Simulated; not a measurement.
# Band-structure calculation of HfO₂

HfO₂ (Pca2₁, 12 atoms in the cell), computed with DFT, PBE, plane waves, PAW, no spin polarisation.

The structure derives from a Materials Project entry. The geometry comes from this level: r2SCAN.

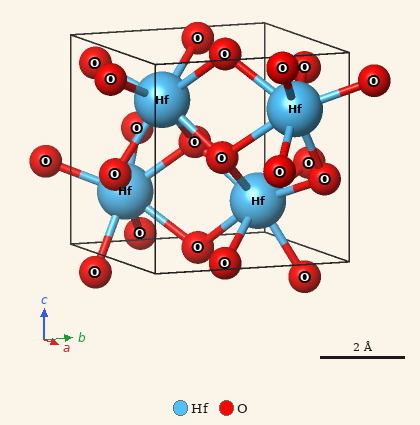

Figure 1. The structure as given in the input (ball-and-stick view of the cell of the calculation, seen slightly off an axis; bonded neighbours outside the cell are drawn too). An atom can appear more than once, as a periodic image.

**Input file**
```yaml
crystal:
  lattice:
    - [5.24650629, 0.0, 0.0]
    - [0.0, 5.030368924, 0.0]
    - [0.0, 0.0, 5.059299015]
  atoms:
    - { symbol: Hf, position: [0.0325089808, 0.2670184293, 0.2410876055] }
    - { symbol: Hf, position: [0.4674910192, 0.2670184293, 0.7410876055] }
    - { symbol: Hf, position: [0.5325089808, 0.7329815707, 0.2410876055] }
    - { symbol: Hf, position: [0.9674910192, 0.7329815707, 0.7410876055] }
    - { symbol: O, position: [0.3670347797, 0.0700141024, 0.3807674676] }
    - { symbol: O, position: [0.1329652203, 0.0700141024, 0.8807674676] }
    - { symbol: O, position: [0.7321736821, 0.461093307, 0.4911449269] }
    - { symbol: O, position: [0.7678263179, 0.461093307, 0.9911449269] }
    - { symbol: O, position: [0.2678263179, 0.538906693, 0.9911449269] }
    - { symbol: O, position: [0.2321736821, 0.538906693, 0.4911449269] }
    - { symbol: O, position: [0.8670347797, 0.9299858976, 0.3807674676] }
    - { symbol: O, position: [0.6329652203, 0.9299858976, 0.8807674676] }
kpoints:
  mp_grid: { grid: [6, 6, 6] }
  band_path:
    path:
      - [[0.0, 0.0, 0.0], [0.5, 0.0, 0.0], [0.5, 0.5, 0.0], [0.0, 0.5, 0.0], [0.0, 0.0, 0.0], [0.0, 0.0, 0.5], [0.5, 0.0, 0.5], [0.5, 0.5, 0.5], [0.0, 0.5, 0.5], [0.0, 0.0, 0.5]]
      - [[0.5, 0.0, 0.0], [0.5, 0.0, 0.5]]
      - [[0.0, 0.5, 0.0], [0.0, 0.5, 0.5]]
      - [[0.5, 0.5, 0.0], [0.5, 0.5, 0.5]]
    npoints: 10
hamiltonian:
  xc: pbe
scf:
  occupations: { method: fermi_dirac, width: 0.02 }
  n_extra_bands: 7
output:
  forces: true
  stress: true
  eigenvalues: true
```

**What the program printed**
```
scf.n_extra_bands = 7 over 76 filled bands (N_el = 152.0): the run solves 83 bands
Engine: dft, x86_64-unknown-linux-gnu
Pseudopotentials: kind: paw
Pseudopotential: Hf, paw, valence charge 26, recommended cutoff 420 eV (normal), Hf.paw
Pseudopotential: O, paw, valence charge 6, recommended cutoff 420 eV (normal), O.paw
Functional definition: PBE
  parameter kappa = 0.804
  parameter beta = 0.06672455060314922
  exchange = pbe_x(kappa = kappa, mu = beta*pi^2/3)
  correlation = pbe_c(beta = beta)
Crystal: 12 atoms, lattice volume = 133.524 Å³
Basis set: ecut = 420 eV, 2597 PW (Γ), exchange–correlation on 72×72×72 points (8 copies of the dense FFT grid, shifted against one another)
Bands: 83, of which v1, the nominal top of the filled ones, is band 76 counted from 1 (75 counted from 0)
Symmetry: 4 space group operations
Space group: Pca21 (ITA 29), of the structure as read, at distance tolerance 5.1e-5 Å
k-points: 64 of 216 (time reversal used)
Non-local potential: Hf, projectors of the file, l = 0: 3, l = 1: 2, l = 2: 2, l = 3: 3
Non-local potential: O, projectors of the file, l = 0: 2, l = 1: 2, l = 2: 1
PAW form: soft (Blöchl's): semilocal exchange-correlation on the pseudo side does not see the compensation charge
PAW one-centre angular grid: Hf, 590 points (default); XC on 64 Gauss nodes
PAW one-centre angular grid: O, 110 points (default); XC on 64 Gauss nodes
Initial density: superposition of atomic densities (neutral atoms: chi_scale 0, normalization atom), corrected by the library's trained network
Initial wavefunctions: pseudopotential atomic-orbital guess
Functional: x = pbe(κ = 0.804, μ = 0.2195149727645171), c = pbe(β = 0.06672455060314922)
SCF iter   1: F=—  HF=-67446.340202 eV  |F-HF|=—  |Δ(HF+E_count)|=         —  Δρ=3.51e-3  dr2=1.21e-2  ethr=1.77e-3  ⟨swp⟩=6.0  Hψ=17370  notcnv=0
preconditioner: auto → Resta (q_TF=auto, 2.788 Å⁻¹)  ε∞=6.2  [insulator: Δε(μ)=4.480 eV  Ē_g=16.958 eV  σ=0.020 eV  W_gap=1.00  n_scr=52 (ndim 8)  ℏωp=38.6 eV  f_vac=0.039  D(μ)=0.00/eV (n_scr^D=0)  ε∞_Penn≈6.2]
SCF iter   2: F=—  HF=-67446.339946 eV  |F-HF|=—  |Δ(HF+E_count)|=   2.56e-4  Δρ=1.64e-3  dr2=1.49e-3  ethr=7.94e-6  ⟨swp⟩=2.0  Hψ=10624  notcnv=0  defer=192
SCF iter   3: F=—  HF=-67446.341323 eV  |F-HF|=—  |Δ(HF+E_count)|=   1.38e-3  Δρ=7.60e-4  dr2=4.90e-4  ethr=9.83e-7  ⟨swp⟩=2.1  Hψ=6935  notcnv=0  defer=192
SCF iter   4: F=—  HF=-67446.342049 eV  |F-HF|=—  |Δ(HF+E_count)|=   7.26e-4  Δρ=1.39e-4  dr2=3.13e-5  ethr=3.22e-7  ⟨swp⟩=2.0  Hψ=9151  notcnv=0  defer=192
SCF iter   5: F=—  HF=-67446.341821 eV  |F-HF|=—  |Δ(HF+E_count)|=   2.28e-4  Δρ=8.71e-5  dr2=8.57e-6  ethr=2.06e-8  ⟨swp⟩=2.0  Hψ=9977  notcnv=0  defer=192
SCF iter   6: F=—  HF=-67446.341819 eV  |F-HF|=—  |Δ(HF+E_count)|=   2.78e-6  Δρ=2.71e-5  dr2=9.71e-7  ethr=5.64e-9  ⟨swp⟩=2.0  Hψ=9669  notcnv=0  defer=192
SCF iter   7: F=-67446.341819 eV  HF=-67446.341819 eV  |F-HF|=4.87e-9  |Δ(HF+E_count)|=   5.16e-7  Δρ=7.34e-6  dr2=6.45e-8  ethr=6.58e-11  ⟨swp⟩=7.6  Hψ=24723  notcnv=0
SCF 1 converged in 7 iterations: F = -67446.341819 eV  dr2 = 6.45e-8
  greatest PAW one-centre occupation: 0.999 electrons in one spin orbital (limit 2), on the Hf atom at site 1 (counted from 0), in its partial waves of l = 0
NSCF: frozen V_eff on 124 k-points
SCF converged after 7 iterations
Free energy (F): -67446.341819 eV
Harris-Foulkes:  -67446.341819 eV  (|F-HF|=4.87e-9)
Internal energy: -67446.341819 eV  (E = F + TS)
E sigma→0 (E₀):  -67446.341819 eV
Fermi energy:    17.151331 eV
--- Per-component energies (eV) ---
  E_band       = 128.182271
  E_kinetic    = 3092.218666
  E_local      = -23535.024147  (includes V_loc(G=0)·N_el)
  E_nonlocal   = -4587.325757
  E_hartree    = 10783.123419
  E_xc         = -1792.383410
  E_vxc        = -1820.895539  (∫ρ·V_xc dr)
  E_paw        = -28974.457677  (= ΣΔE_a)
  E_vpaw       = 5412.933374  (= ΣTr[D̂ρ^β])
  E_aug_tail   = 0.019815  (compensation charges beyond the density's cutoff)
  E_ewald      = -22432.512728
  E_smearing   = -0.000000  (= −TS)
  E_closure    = -0.000000  (closes the sum)
  Σ components = -67446.341819   (vs F -67446.341819, Δ=0.00e0)
--- Forces (eV/Å), atoms counted from 1 ---
  atom   1  Hf    -0.01136150     0.01588549     0.04010916
  atom   2  Hf     0.01136150     0.01588549     0.04010916
  atom   3  Hf    -0.01136150    -0.01588549     0.04010916
  atom   4  Hf     0.01136150    -0.01588549     0.04010916
  atom   5  O      0.00708706     0.02474662    -0.00318160
  atom   6  O     -0.00708706     0.02474662    -0.00318160
  atom   7  O      0.02534414    -0.04546022    -0.03691103
  atom   8  O     -0.02534414    -0.04546022    -0.03691103
  atom   9  O     -0.02534414     0.04546022    -0.03691103
  atom  10  O      0.02534414     0.04546022    -0.03691103
  atom  11  O      0.00708706    -0.02474662    -0.00318160
  atom  12  O     -0.00708706    -0.02474662    -0.00318160
  max |Σ_I F_I| component: 6.61e-5 eV/Å
--- Stress (GPa, compression-positive) ---
        5.820514       0.000000       0.000000
        0.000000       5.887735       0.000000
        0.000000       0.000000       5.617336
  P = ⅓ Tr σ = 5.7752 GPa (57.752 kbar)
--- Band table (eV; the first three rows and the last of 64) ---
  k-point 0: bands = ["-45.4467", "-45.4273", "-45.4272", "-45.4254", "-14.5228", "-14.4989", "-14.4940", "-14.2387", "-14.1981", "-14.1773", "-14.1641", "-14.1557", "-14.1478", "-14.0441", "-14.0346", "-14.0336", "-3.2550", "-1.8667", "-1.6654", "-1.6548", "-1.1704", "-1.0825", "-1.0204", "-0.9475", "4.6757", "4.6803", "4.6843", "4.6863", "4.6886", "4.6911", "4.6931", "4.6935", "4.6945", "4.6988", "4.7001", "4.7028", "4.7055", "4.7077", "4.7110", "4.7116", "4.7157", "4.7160", "4.7178", "4.7227", "4.7294", "4.7320", "4.7325", "4.7364", "4.7539", "4.7676", "4.7693", "4.8438", "9.4032", "9.4940", "9.6302", "10.2857", "10.4517", "10.5084", "11.8025", "11.8675", "11.8897", "11.9009", "12.4000", "12.6815", "12.8242", "13.0084", "13.1034", "13.3101", "13.5102", "13.7025", "13.8168", "13.9896", "14.2524", "14.7680", "14.8852", "14.9452", "19.8738", "20.1316", "20.2588", "20.6484", "20.7621", "20.9011", "20.9058"]
  k-point 1: bands = ["-45.4453", "-45.4273", "-45.4272", "-45.4268", "-14.4965", "-14.4817", "-14.4786", "-14.2648", "-14.1924", "-14.1845", "-14.1830", "-14.1556", "-14.1288", "-14.0614", "-14.0518", "-14.0412", "-3.1372", "-1.8499", "-1.6985", "-1.6673", "-1.2395", "-1.0767", "-1.0210", "-0.9806", "4.6741", "4.6811", "4.6820", "4.6863", "4.6882", "4.6904", "4.6932", "4.6952", "4.6956", "4.6986", "4.7002", "4.7025", "4.7049", "4.7066", "4.7105", "4.7120", "4.7144", "4.7182", "4.7214", "4.7251", "4.7309", "4.7314", "4.7315", "4.7344", "4.7523", "4.7678", "4.7691", "4.8356", "9.5400", "9.5521", "9.7306", "10.3314", "10.5570", "10.7441", "11.5683", "11.6229", "11.8432", "11.9625", "12.2069", "12.7006", "12.7549", "12.9487", "13.0333", "13.4759", "13.5524", "13.7930", "13.8765", "13.9535", "13.9601", "14.7172", "14.8368", "14.8737", "19.7840", "20.1264", "20.2050", "20.6464", "20.7117", "20.9197", "20.9706"]
  k-point 2: bands = ["-45.4414", "-45.4307", "-45.4273", "-45.4272", "-14.4459", "-14.4259", "-14.4242", "-14.3257", "-14.2381", "-14.1895", "-14.1789", "-14.1738", "-14.1109", "-14.0957", "-14.0717", "-14.0604", "-2.8129", "-1.9294", "-1.8062", "-1.7019", "-1.2770", "-1.0706", "-1.0609", "-1.0267", "4.6723", "4.6765", "4.6846", "4.6846", "4.6853", "4.6894", "4.6913", "4.6933", "4.7001", "4.7014", "4.7026", "4.7027", "4.7045", "4.7081", "4.7107", "4.7118", "4.7181", "4.7198", "4.7210", "4.7234", "4.7285", "4.7299", "4.7355", "4.7359", "4.7533", "4.7639", "4.7740", "4.8138", "9.5831", "9.8884", "10.3556", "10.3701", "10.7316", "11.1634", "11.1643", "11.2629", "11.4743", "11.9823", "12.1752", "12.4081", "12.8002", "12.8733", "13.0784", "13.1357", "13.1950", "13.5562", "13.9379", "13.9878", "14.3499", "14.6772", "14.7376", "14.7482", "19.5994", "19.8809", "20.1525", "20.4280", "20.9308", "20.9665", "21.0393"]
  k-point 63: bands = ["-45.4316", "-45.4316", "-45.4316", "-45.4316", "-14.4986", "-14.4986", "-14.4986", "-14.4986", "-14.1076", "-14.1076", "-14.1076", "-14.1076", "-14.0778", "-14.0778", "-14.0778", "-14.0778", "-2.1459", "-2.1459", "-2.1459", "-2.1459", "-1.0374", "-1.0374", "-1.0374", "-1.0374", "4.6790", "4.6790", "4.6790", "4.6790", "4.6928", "4.6928", "4.6928", "4.6928", "4.7020", "4.7020", "4.7020", "4.7020", "4.7083", "4.7083", "4.7083", "4.7083", "4.7210", "4.7210", "4.7210", "4.7210", "4.7343", "4.7343", "4.7343", "4.7343", "4.7610", "4.7610", "4.7610", "4.7610", "10.6336", "10.6336", "10.6336", "10.6336", "11.0627", "11.0627", "11.0627", "11.0627", "12.0655", "12.0655", "12.0655", "12.0655", "12.8181", "12.8181", "12.8181", "12.8181", "13.4697", "13.4697", "13.4697", "13.4697", "14.1217", "14.1217", "14.1217", "14.1217", "19.6318", "19.6318", "19.6318", "19.6318", "20.8636", "20.8636", "20.8636"]
```

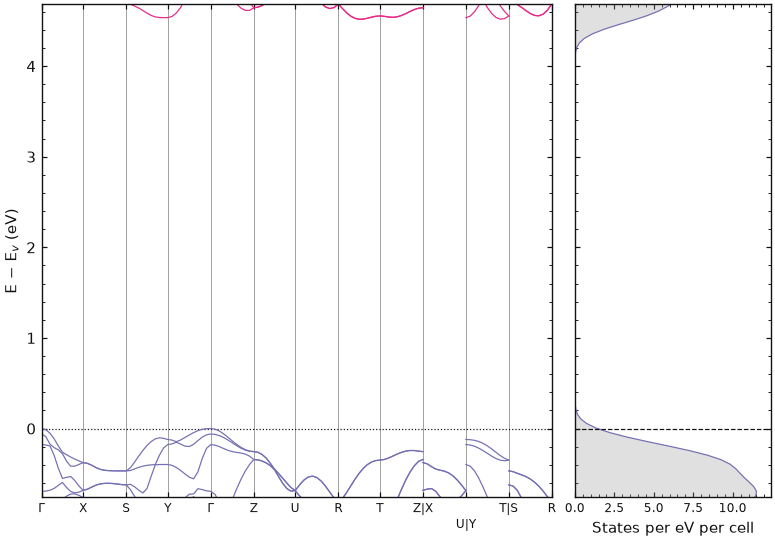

Figure 2. Band structure along Γ–X–S–Y–Γ–Z–U–R–T–Z|X–U|Y–T|S–R and density of states (the curve is built from the levels of the k mesh with Gaussians 0.3 eV wide, which also blur the band edges), with energies from the valence-band top. There is a gap of 4.52 eV on this path, indirect, from Γ to between R and T.

**Key numbers**

| quantity | value |
| --- | --- |
| outcome | converged |
| space group (tolerance 0.01 Å) | Pca2₁ (29) |
| electrons treated | 152 |
| free energy | −67446.3418 eV |
| Fermi energy | 17.151 eV |
| gap on the k-point mesh | 4.44 eV |
| pressure | 5.78 GPa |
| largest force (length of the vector) | 0.064 eV/Å |
| hardware | 1 × NVIDIA H100 80GB HBM3, 2 threads of AMD EPYC (Zen 3), 1656 GiB of memory available, shared host |
| wall time | 28 s (CPU time 37 s) |
| peak memory | 1 GiB |

**Remarks**

Spin–orbit coupling is left out, which matters for Hf. The cell is under a pressure of 5.8 GPa at this level, so it is not at its equilibrium volume.
